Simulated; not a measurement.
# Cost against accuracy in the optics of LiBr, part 2 of 2

How far do the settings move the optical read-outs of LiBr?

DFT, PBE, plane-wave PAW, default files, scalar-relativistic, independent-particle optical response without local fields.

So far, electronic dielectric constant ε∞, mean over x, y and z (by symmetry where fewer were run): step 2 (spectrum) 3.73.

In doubt: masses and optical values from hybrid runs of this build are listed as unsure, which bears on optical spectra.

## 6. Spin-orbit coupling

Does spin-orbit coupling matter here? It needs spinor wave functions, so it costs several times more.

This step: DFT, PBE, plane-wave PAW, default files, with spin-orbit coupling, independent-particle optical response without local fields.

Contents of input.yaml:

```yaml
crystal:
  lattice:
    - [0.0, 2.75065, 2.75065]
    - [2.75065, 0.0, 2.75065]
    - [2.75065, 2.75065, 0.0]
  atoms:
    - { symbol: Br, position: [0.5, 0.5, 0.5] }
    - { symbol: Li, position: [0.0, 0.0, 0.0] }
kpoints:
  mp_grid: { grid: [7, 7, 7] }
scf:
  occupations: { method: fixed }
hamiltonian:
  xc: pbe
  pseudopotentials: { kind: paw_fr }
magnetization:
  noncollinear: true
  spin_orbit: true
output:
  optics:
    e_range: [0, 20]
    de: 0.05
    sigma: 0.1
    nscf_kmesh: { grid: [8, 8, 8] }
    bands: { spectra_wanted_up_to: 20 }
```

Command:

```bash
$ dft run input.yaml --threads 4 --pin off --max-ram 8192MiB --backend cpu --events-out ev --progress --plain --runs-dir out
```

Numbers of over 12 decimals in the logs are rounded to 6 here.

The log of the run:

```text
[...]
Crystal: 2 atoms, lattice volume = 41.623 Å³
Basis set: ecut = 420 eV, 869 PW (Γ)
Bands: 18, of which v1, the nominal top of the filled ones, is band 10 counted from 1 (9 counted from 0)
[...]
k-points: 20 of 343
[...]
SCF 1 converged in 8 iterations: F = -2991.316353 eV  dr2 = 3.44e-12
[...]
SCF converged after 8 iterations
Magnetization: |M| = 0.0000 μB,  M = (+0.0000, +0.0000, +0.0000) μB
[...]
Free energy (F): -2991.316353 eV
[...]
Fermi energy:    2.216473 eV
[...]
(head of the table of spectra)
# eps_inf(xx yy zz) = 3.738462 3.738462 3.738462
# eps_inf_bands = all
# eps_inf_summed_bands(xx yy zz) = 3.728450 3.728450 3.728450
# eps_inf_completed(xx yy zz) = 3.738462 3.738462 3.738462
# k_sum = mesh_cells
# eps2_relative_error = 0.0012
# eps_inf_relative_error = 0.0038
# f_sum_n_eff(xx yy zz) = 8.359735 8.359735 8.359735 of n_electrons = 10.000000
# f_sum_n_eff_momentum_only(xx yy zz) = 8.068176 8.068176 8.068176
# n_bands = 46
# n_bands_set_by = photon_energy
# valid_up_to_ev = 27.697549
# evaluated_top_ev = 78.200000
# all_electron_strengths = true
# band_completion = completed
# lanczos_steps = 6
# wanted_up_to_ev = 20.000000
# change_inside_cells = 0.0002 (estimated)
```

Run time: 11 s. Hardware: 4 threads of Intel Xeon Platinum 8259CL at 2.50GHz (Skylake/Cascade Lake), shared host; peak memory 0.98 GiB; 40 s of CPU time.

Read-outs, printed or worked out from the files:

| Property | Result |
| --- | --- |
| electronic dielectric constant ε∞, mean over x, y and z (by symmetry where fewer were run) | 3.738 |
| absorption onset, first axis (α over 10⁴ cm⁻¹, or the direct gap if that lies higher) | 4.784 eV |
| main peak of Im epsilon, first axis | 7.543 eV |
| least direct gap on the mesh | 4.761 eV |
| bands summed | 46 |
| spectra valid up to | 27.70 eV |
| program's estimate of the k-sum error in Im epsilon | 0.12 % |
| electrons in the f-sum | 8.360 |

The Im ε has structure finer than the step of the table below, so its rows give means over 1 eV, whole bins alone (the curve runs from 0 to 20 eV). Peaks (eV: height): base run 7.5: 10.8, 8.5: 8.54; spin-orbit coupling 7.5: 10.7, 9.2: 7.88.

The runs together. Table of Im ε by photon energy; means over each step:

```
photon energy (eV)  base run  spin-orbit coupling
                 4         0                    0
                 5     0.278                0.312
                 6      3.03                 3.04
                 7      5.43                 5.61
                 8      6.36                 6.35
                 9      7.70                 7.51
                10      4.88                 4.82
                11      3.07                 3.10
                12      1.64                 1.64
                13     0.817                0.845
                14     0.704                0.700
                15     0.667                0.664
                16     0.662                0.661
                17     0.623                0.623
                18     0.608                0.608
                19     0.642                0.637
```

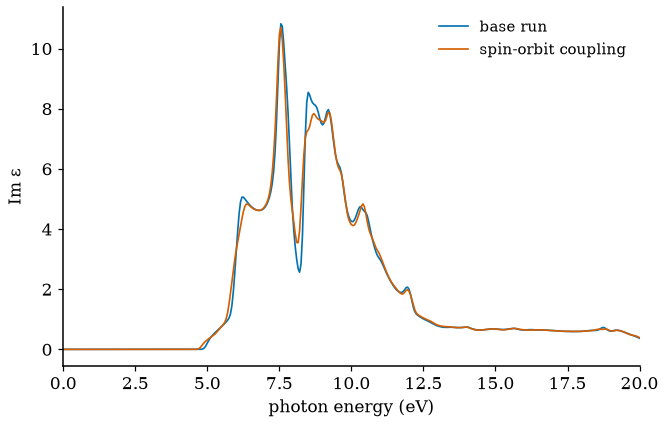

Im ε against photon energy.

ε∞ hardly moves (3.735 to 3.738), the least direct gap goes from 4.94 to 4.76 eV, the onset goes from 4.94 to 4.78 eV and the main peak goes from 7.57 to 7.54 eV, at 3.8 times the base run's time.

## 7. The ladder

Times are for 4 threads of Intel Xeon Platinum 8259CL at 2.50GHz (Skylake/Cascade Lake), shared host. Results by setting:

```
no.                                                        run  electronic dielectric constant ε∞, mean over x, y and z (by symmetry where fewer were run)  least direct gap on the mesh (eV)   time  memory (GiB)
  1                                                   spectrum                                                                                       3.735                              4.938  2.9 s          0.76
  2  base functional on a coarse mesh, 7×7×7 (k not converged)                                                                                       3.716                              4.937  1.2 s          0.50
  3                             hybrid HSE06 (k not converged)                                                                                       3.234                              6.157   99 s          0.95
  4                                             functional LDA                                                                                       3.885                              4.643  2.8 s          0.76
  5                                        spin-orbit coupling                                                                                       3.738                              4.761   11 s          0.98
```

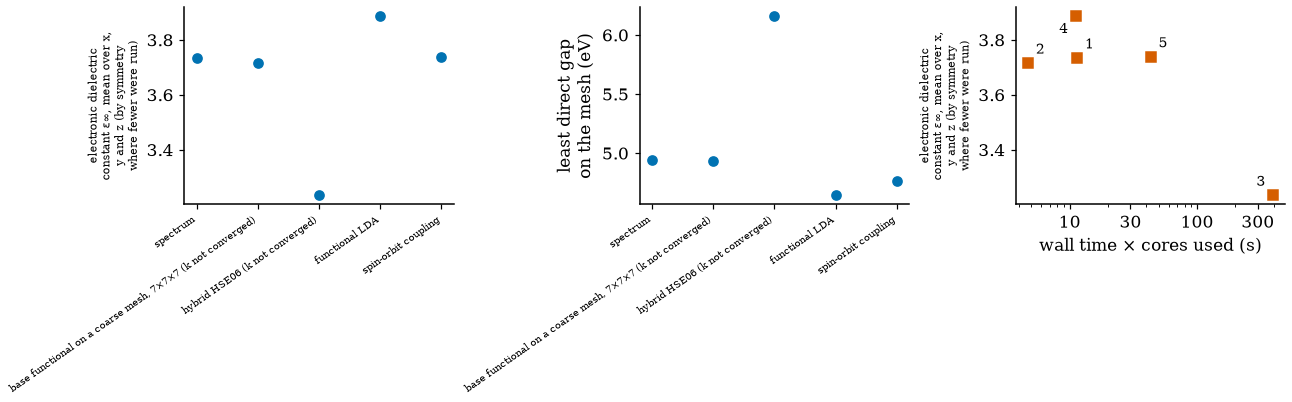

The series as plots; the last panel sets the first result against cost, with the runs numbered as in the table.

## 8. What came out

| Item | Value |
| --- | --- |
| electronic dielectric constant ε∞, mean over x, y and z (by symmetry where fewer were run) (independent particles) | 3.73 |
| absorption onset, first axis (α over 10⁴ cm⁻¹, or the direct gap if that lies higher) | 4.94 eV |
| main peak of Im epsilon, first axis | 7.57 eV |

ε∞ moves most in “hybrid HSE06, against base functional on a coarse mesh, 7×7×7” (-13 %) and “functional LDA” (+4 %). It changes by under 1 % in “spin-orbit coupling”. Absorption passes 10⁴ cm⁻¹ from the direct gap on, 4.94 eV, in the ultraviolet, so the visible is passed. Across the runs of step 7 the electronic dielectric constant ε∞, mean over x, y and z (by symmetry where fewer were run) runs from 3.23 (hybrid HSE06 (k not converged)) to 3.89 (functional LDA), while the wall time spans a factor of 84. Excitons and phonon-assisted transitions are missing, and so are local fields; PBE gaps are as a rule too small, which pulls the onset down and ε∞ up. In the base run ε includes the program's bounded estimate of what the bands above those summed add.

[Logs are printed without paths, hosts, clocks, repeated set-up lines and the standing remarks that a program may print on its own settings, such as how far it seeks lower states.]

[Hosts, paths, dates, database ids (printed as entryN), source tags and the programs' standing remarks are cut or masked in the printed files.]
